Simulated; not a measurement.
## ZnSe (Stilleite, F-43m): optical mode 1 T2, singlet against strain, fitted and tested on a withheld row

System: ZnSe (Stilleite, F-43m), 1 Zn and 1 Se in the cell. From the study “ZnSe (Stilleite, F-43m): modes against biaxial strain in the (001) plane”.

Method: DFT PBE, scalar-relativistic, plane waves, PAW; PAW set soft_1. Settings shared by all rows: cutoff 420 eV. With the field response the log warns that the k mesh is coarse for the force constants too, so the frequencies are to be taken as unconverged. These are harmonic frequencies at zero temperature: anharmonic shifts, linewidths and thermal expansion are left out. Only the zone centre was solved, so an instability at another wavevector cannot show here.

Without the LO-TO term; optical modes are counted from below at rest and tracked from member to member by their patterns, and modes that stay within 0.3 cm⁻¹ of each other stand once; labels, where given, are those at rest; the edges not held and the atoms are relaxed in each cell.

The table, with one value held back:

| strain (%) | optical mode 1 T2, singlet (cm⁻¹) |
| --- | --- |
| -4 | 210.54 |
| -3 | 206.34 |
| -2 | 202.28 |
| -1 | 198.37 |
| 0 | 194.64 |
| 1 | 191.03 |
| 2 | 187.60 |
| 3 | 184.31 |
| 4 | ? |

**Question.** What optical mode 1 T2, singlet should the row at strain = 4 % hold? Fit a suitable law to the other rows.

**Law.** A mode that keeps its pattern shifts smoothly with strain, linearly at first; a cubic holds the slope and its change. In symbols, ω = c0 + c1 x + c2 x² + c3 x³, x in %, with optical mode 1 T2, singlet in cm⁻¹.

**Fit.** Least squares on 8 rows gives c0 = 194.63, c1 = -3.6713, c2 = 0.076959 and c3 = 7.5758e-5.

| strain (%) | computed | fit | computed − fit |
| --- | --- | --- | --- |
| -4 | 210.54 | 210.542 | -0.002 |
| -3 | 206.34 | 206.334 | 0.006 |
| -2 | 202.28 | 202.280 | 0.000 |
| -1 | 198.37 | 198.378 | -0.008 |
| 0 | 194.64 | 194.630 | 0.010 |
| 1 | 191.03 | 191.036 | -0.006 |
| 2 | 187.60 | 187.596 | 0.004 |
| 3 | 184.31 | 184.311 | -0.001 |

At zero strain the mode shifts by -3.67 cm⁻¹, or -1.89 %, for each percent of strain.

**Prediction.** At strain = 4 % the law predicts 181.181 cm⁻¹. The computed value is 181.16 cm⁻¹, 0.021 below the prediction (under 0.1 % of it). The row lies beyond the fitted rows, so this is an extrapolation. The miss is 3.7 times the rms residual of the fit, 0.006.

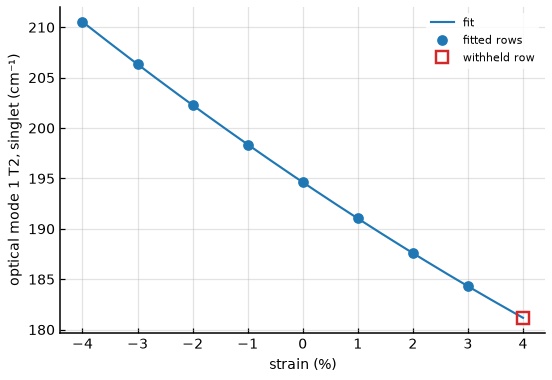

The rows, the fitted law and the withheld row.

Wall times in the study that this comes from, which may hold more runs than are used here (PBE, ZnSe, 2 atoms, cutoff 420 eV), all on 4 threads of AMD EPYC (Zen 3), shared host:

| run | k-mesh | runs | wall time |
| --- | --- | --- | --- |
| cell relaxation | 8×8×8 | 1 | 9.2 s |
| cell relaxation | 12×12×12 | 9 | 7.6 to 31 s each |
| DFPT phonons | 12×12×12 | 9 | 1.9 to 6.4 min each |

[Hosts, paths, dates, database ids (printed as entryN), source tags and the programs' standing remarks are cut or masked in the printed files.]
